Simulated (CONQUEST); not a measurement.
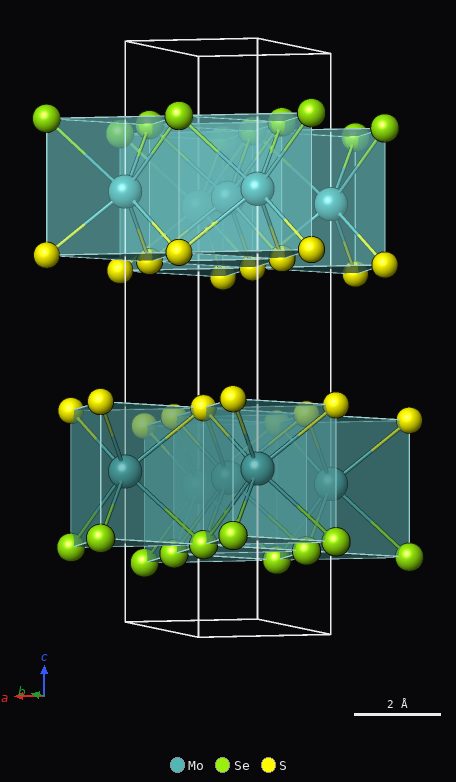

**Figure 1.** The structure as given in the input (polyhedral view of the cell of the calculation, seen at an oblique angle; polyhedra are completed across the faces of the cell). An atom can appear more than once, as a periodic image.

**Single-point calculation of MoSeS**

System: MoSeS (P-3m1, 12 atoms in the cell).
Method: Kohn-Sham DFT of a periodic cell, PBEsol, PseudoDojo NC PBEsol, no spin polarisation (CONQUEST 1.3).

The structure derives from a Materials Project entry.

The input:
```
IO.Title MoSeS
IO.Coordinates coords.dat
IO.FractionalAtomicCoords T
IO.Iprint 2
IO.Iprint_init 1
General.NumberOfSpecies 3
General.PseudopotentialType hamann
AtomMove.TypeOfRun static
AtomMove.FullStress T
Grid.GridCutoff 120
DM.SolutionMethod diagon
Diag.MPMesh T
Diag.GammaCentred T
Diag.MPMeshX 8
Diag.MPMeshY 5
Diag.MPMeshZ 2
Diag.kT 0.00183747
minE.SCTolerance 1e-6
SC.MaxIters 100
IO.AtomChargeOutput T
SC.KerkerPreCondition T
SC.KerkerFactor 0.3
SC.LinearMixingFactor 0.3
IO.DumpChargeDensity T
IO.DumpESPot T
%block ChemicalSpeciesLabel
1 95.940 Mo
2 78.960 Se
3 32.070 S
%endblock
```

Run on 1 thread of Intel Xeon @ 2.50GHz (Skylake/Cascade Lake), 32 GiB of memory available, shared host.

Launch command:
```bash
OMP_NUM_THREADS=1 Conquest
```

What the program printed:
```
Simulation cell dimensions:     6.1464 a0 x    10.6458 a0 x    25.7329 a0

      Atomic coordinates (a0)
         Atom         X         Y         Z  Species
            1    0.0000    0.0000    6.6686        1
            2    3.0732    5.3229    6.6686        1
            3    0.0000    0.0000   19.0643        1
            4    3.0732    5.3229   19.0643        1
            5    0.0000    7.0972   22.2561        2
            6    3.0732    1.7743   22.2561        2
            7    0.0000    3.5486    3.4768        2
            8    3.0732    8.8715    3.4768        2
            9    0.0000    3.5486    9.5363        3
           10    3.0732    8.8715    9.5363        3
           11    0.0000    7.0972   16.1966        3
           12    3.0732    1.7743   16.1966        3

         Monkhorst-Pack mesh:   8 x   5 x   2 gamma-centred
        This calculation includes non-local pseudopotentials,
         with a maximum core radius of      7.91802317

    Job title: MoSeS
    Job to be run: static calculation

    Ground state search:
      Support functions represented with PAO basis
      1:1 PAO to SF mapping
      Non-spin-polarised electrons
      Solving for the K matrix using diagonalisation
      Using Fermi-Dirac smearing

    Integration grid size:     32 x   60 x  128

    Integration grid spacing:  0.192 a0 x 0.177 a0 x 0.201 a0

    Number of species:  3
    --------------------------------------------------------
    |   #  mass (au)  Charge (e)  SF Rad (a0)  NSF  Label  |
    --------------------------------------------------------
    |   1     95.940      14.000        8.243   19  Mo     |
    |   2     78.960      16.000        6.634   18  Se     |
    |   3     32.070       6.000        6.433   13  S      |
    --------------------------------------------------------
          SCF tolerance:                 0.00000100
          SCF iterations:               100

    LibXC version:  6. 2. 2
    Using the GGA functional Perdew, Burke & Ernzerhof SOL
    Using the GGA functional Perdew, Burke & Ernzerhof SOL

           radial cut-off to be used is taken to be max PAO cut-off radius for this species:    7.918023

           greatest ang. mom. for making density from PAOs:  2

           radial cut-off to be used is taken to be max PAO cut-off radius for this species:    6.366323

           greatest ang. mom. for making density from PAOs:  2

           radial cut-off to be used is taken to be max PAO cut-off radius for this species:    6.083497

           greatest ang. mom. for making density from PAOs:  2
    Minimum blocs/proc is     3840. Maximum blocs/proc is     3840
    set_atom_dens: In set_atomic_density, electrons :     144.000000000000
 matrix_size & matrix_size_padH =          200         200

    Screened ion int: energy:    -625.236109436393 Ha

    new_SC_potl: Starting.  Tolerance:  0.10000E-05

    PulayMixSC: Starting Pulay mixing, A_up =  0.300 A_dn =  0.300
    PulayMixSC: Spin non-polarised calculation.
    PulayMixSC: with Kerker preconditioning, q0 =  0.300
          Harris-Foulkes Energy            :      -810.031783121561261 Ha
          (TS=0 as O(N) or entropic contribution is negligible)
          DFT Total Energy                 :      -809.102629567890290 Ha
          Total number of electrons        :       143.999999999996732
    PulayMixSC: Pulay iteration     1 residual:              0.23794E-02
          Harris-Foulkes Energy            :      -809.920342606162080 Ha
          GroundState Energy (E-(1/2)TS)   :      -809.920342619055418 Ha
          Free Energy (E-TS)               :      -809.920342631948756 Ha
          DFT Total Energy                 :      -809.476544755950727 Ha
          Total number of electrons        :       144.000022934971184
    PulayMixSC: Pulay iteration     2 residual:              0.16663E-02
          Harris-Foulkes Energy            :      -809.826322277390091 Ha
          (TS=0 as O(N) or entropic contribution is negligible)
          DFT Total Energy                 :      -809.778178172315847 Ha
          Total number of electrons        :       144.000072060554089
    PulayMixSC: Pulay iteration     3 residual:              0.45750E-03
          Harris-Foulkes Energy            :      -809.835072401884986 Ha
          (TS=0 as O(N) or entropic contribution is negligible)
          DFT Total Energy                 :      -809.757751824538559 Ha
          Total number of electrons        :       144.000065624974582
    PulayMixSC: Pulay iteration     4 residual:              0.65406E-03
          Harris-Foulkes Energy            :      -809.821108374273990 Ha
          GroundState Energy (E-(1/2)TS)   :      -809.821108388995867 Ha
          Free Energy (E-TS)               :      -809.821108403717744 Ha
          DFT Total Energy                 :      -809.805117015697647 Ha
          Total number of electrons        :       144.000085163577154
    PulayMixSC: Pulay iteration     5 residual:              0.14933E-03
          Harris-Foulkes Energy            :      -809.819902474208902 Ha
          GroundState Energy (E-(1/2)TS)   :      -809.819902490762047 Ha
          Free Energy (E-TS)               :      -809.819902507315192 Ha
          DFT Total Energy                 :      -809.814379223801552 Ha
          Total number of electrons        :       144.000073162426759
    PulayMixSC: Pulay iteration     6 residual:              0.46120E-04
          Harris-Foulkes Energy            :      -809.819828853561830 Ha
          GroundState Energy (E-(1/2)TS)   :      -809.819828870346441 Ha
          Free Energy (E-TS)               :      -809.819828887130939 Ha
          DFT Total Energy                 :      -809.815069629393065 Ha
          Total number of electrons        :       144.000073482979161
    PulayMixSC: Pulay iteration     7 residual:              0.43028E-04
          Harris-Foulkes Energy            :      -809.819487008460897 Ha
          GroundState Energy (E-(1/2)TS)   :      -809.819487025672174 Ha
          Free Energy (E-TS)               :      -809.819487042883452 Ha
          DFT Total Energy                 :      -809.817770359472092 Ha
          Total number of electrons        :       144.000078493781047
    PulayMixSC: Pulay iteration     8 residual:              0.25960E-04
          Harris-Foulkes Energy            :      -809.819454460645147 Ha
          GroundState Energy (E-(1/2)TS)   :      -809.819454478077660 Ha
          Free Energy (E-TS)               :      -809.819454495510172 Ha
          DFT Total Energy                 :      -809.818032501533253 Ha
          Total number of electrons        :       144.000078043530607
    PulayMixSC: Pulay iteration     9 residual:              0.24004E-04
          Harris-Foulkes Energy            :      -809.819374293096075 Ha
          GroundState Energy (E-(1/2)TS)   :      -809.819374311632146 Ha
          Free Energy (E-TS)               :      -809.819374330168216 Ha
          DFT Total Energy                 :      -809.818751047561591 Ha
          Total number of electrons        :       144.000075730151195
    PulayMixSC: Pulay iteration    10 residual:              0.17627E-04
          Harris-Foulkes Energy            :      -809.819356646209144 Ha
          GroundState Energy (E-(1/2)TS)   :      -809.819356665345140 Ha
          Free Energy (E-TS)               :      -809.819356684481136 Ha
          DFT Total Energy                 :      -809.818951222867327 Ha
          Total number of electrons        :       144.000076216647443
    PulayMixSC: Pulay iteration    11 residual:              0.14901E-04
          Harris-Foulkes Energy            :      -809.819340331866783 Ha
          (TS=0 as O(N) or entropic contribution is negligible)
          DFT Total Energy                 :      -809.819114809164375 Ha
          Total number of electrons        :       144.000076566485404
    PulayMixSC: Pulay iteration    12 residual:              0.12369E-04
          Harris-Foulkes Energy            :      -809.819321894270843 Ha
          (TS=0 as O(N) or entropic contribution is negligible)
          DFT Total Energy                 :      -809.819287885231915 Ha
          Total number of electrons        :       144.000079046304478
    PulayMixSC: Pulay iteration    13 residual:              0.61068E-05
          Harris-Foulkes Energy            :      -809.819320423162708 Ha
          (TS=0 as O(N) or entropic contribution is negligible)
          DFT Total Energy                 :      -809.819300151197695 Ha
          Total number of electrons        :       144.000078900642308
    PulayMixSC: Pulay iteration    14 residual:              0.51079E-05
          Harris-Foulkes Energy            :      -809.819318753226185 Ha
          (TS=0 as O(N) or entropic contribution is negligible)
          DFT Total Energy                 :      -809.819315692390546 Ha
          Total number of electrons        :       144.000078148997545
    PulayMixSC: Pulay iteration    15 residual:              0.26779E-05
          Harris-Foulkes Energy            :      -809.819318648960916 Ha
          (TS=0 as O(N) or entropic contribution is negligible)
          DFT Total Energy                 :      -809.819316862946721 Ha
          Total number of electrons        :       144.000078066956490
    PulayMixSC: Pulay iteration    16 residual:              0.22264E-05
          Harris-Foulkes Energy            :      -809.819318524664936 Ha
          (TS=0 as O(N) or entropic contribution is negligible)
          DFT Total Energy                 :      -809.819317628868930 Ha
          Total number of electrons        :       144.000077819124158
    PulayMixSC: Pulay iteration    17 residual:              0.12102E-05
          Harris-Foulkes Energy            :      -809.819318521562082 Ha
          (TS=0 as O(N) or entropic contribution is negligible)
          DFT Total Energy                 :      -809.819317647580078 Ha
          Total number of electrons        :       144.000077834512695
    PulayMixSC: Pulay iteration    18 residual:              0.10219E-05
          Harris-Foulkes Energy            :      -809.819318516306907 Ha
          (TS=0 as O(N) or entropic contribution is negligible)
          DFT Total Energy                 :      -809.819317826522024 Ha
          Total number of electrons        :       144.000078001469745
    PulayMixSC: Pulay iteration    19 residual:              0.67002E-06
    PulayMixSC: Reached SCF tolerance of  0.67002E-06 after     19 iterations
      | Number of electrons      =       144.000078
      |* band energy as 2Tr[K.H] =      -161.920340342647535 Ha
      |  screened ion-ion energy =      -625.236109436393008 Ha
      |  Ha correction           =         4.280727504057802 Ha
      |  XC correction           =       -26.943648783706021 Ha
      |* Harris-Foulkes energy   =      -809.819318516306907 Ha
      |* DFT total energy        =      -809.819317826522024 Ha
      |  estimated accuracy      =        -0.000000689784883 Ha

    force: Forces on atoms (Ha/a0)
    force:  Atom   X              Y              Z
    force:     1   0.0000000000   0.0000162807   0.0022540662
    force:     2   0.0000000000   0.0000162807   0.0022540662
    force:     3  -0.0000000000  -0.0000162807  -0.0022540662
    force:     4  -0.0000000000  -0.0000162807  -0.0022540662
    force:     5  -0.0000000083   0.0000268999   0.0057094797
    force:     6  -0.0000000083   0.0000268999   0.0057094797
    force:     7  -0.0000000098  -0.0000268999  -0.0057094797
    force:     8  -0.0000000098  -0.0000268999  -0.0057094797
    force:     9  -0.0000000001  -0.0001125686   0.0041026143
    force:    10  -0.0000000001  -0.0001125686   0.0041026143
    force:    11  -0.0000000000   0.0001125686  -0.0041026143
    force:    12  -0.0000000000   0.0001125686  -0.0041026143

    force: Maximum force :        0.00570948(Ha/a0) on atom         6 in z direction
    force: Force Residual:        0.00426318 Ha/a0
    force: Total stress:          1.59049511    -0.00000000    -0.00000014 GPa
                            -0.00000029     1.60587409    -0.00110278
                             0.00000000    -0.00110278    -1.58247913
    force: Average pressure:     -0.53796335 GPa

    force: Finished force
    get_E_and_F: Change in energy during last step of electronic optimisation:  0.52552E-08

    BIBLIOGRAPHY: Please consider citing the following references in the conquest.bib file

    CONQUEST:         Bowler2002pt, Miyazaki2004, Nakata2020
    Basis:            Bowler2019
    DM:               Bowler:2006xr
    Pseudopotentials: Hamann2013, Bowler2019
    XC references from LibXC:
```

File coords.dat:
```
    6.1463553872     0.0000000000     0.0000000000
    0.0000000000    10.6457998132     0.0000000000
    0.0000000000     0.0000000000    25.7329115643
12
  0.0000000000   0.0000000000   0.2591477500 1 T T T
  0.5000000000   0.5000000000   0.2591477500 1 T T T
  0.0000000000   0.0000000000   0.7408522500 1 T T T
  0.5000000000   0.5000000000   0.7408522500 1 T T T
  0.0000000000   0.6666666670   0.8648875500 2 T T T
  0.5000000000   0.1666666670   0.8648875500 2 T T T
  0.0000000000   0.3333333330   0.1351124500 2 T T T
  0.5000000000   0.8333333330   0.1351124500 2 T T T
  0.0000000000   0.3333333330   0.3705878000 3 T T T
  0.5000000000   0.8333333330   0.3705878000 3 T T T
  0.0000000000   0.6666666670   0.6294122000 3 T T T
  0.5000000000   0.1666666670   0.6294122000 3 T T T
```

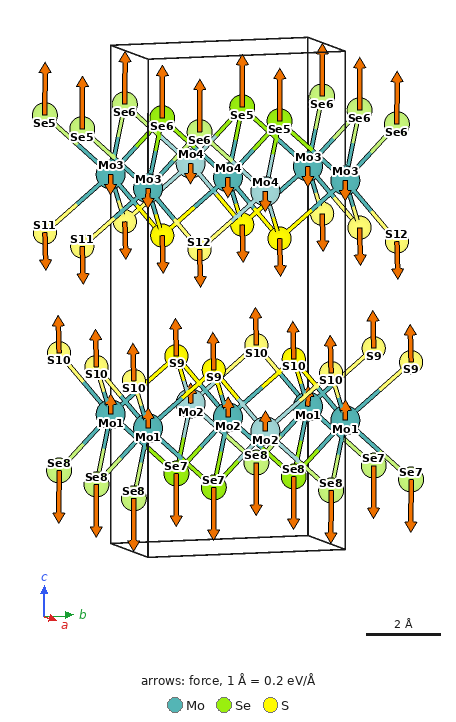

**Figure 2.** Forces on the atoms as orange arrows (ball-and-stick view of the cell of the calculation, seen slightly off an axis; neighbours outside the cell are drawn fainter; atoms are numbered from 1 in the order of the input). The largest act on all 4 Se atoms (0.29 eV/Å); all 4 S atoms (0.21 eV/Å); all 4 Mo atoms (0.12 eV/Å). The geometry is not a stationary point of this energy.

Key numbers:

```tsv
quantity	value
outcome	converged
space group (tolerance 0.01 Å)	P-3m1 (164)
electrons treated	144
free energy	−22036.3063 eV
gap on the k-point mesh	1.05 eV
pressure	−0.54 GPa
largest force (length of the vector)	0.294 eV/Å
wall time	7.9 min
peak memory	1.9 GiB
```
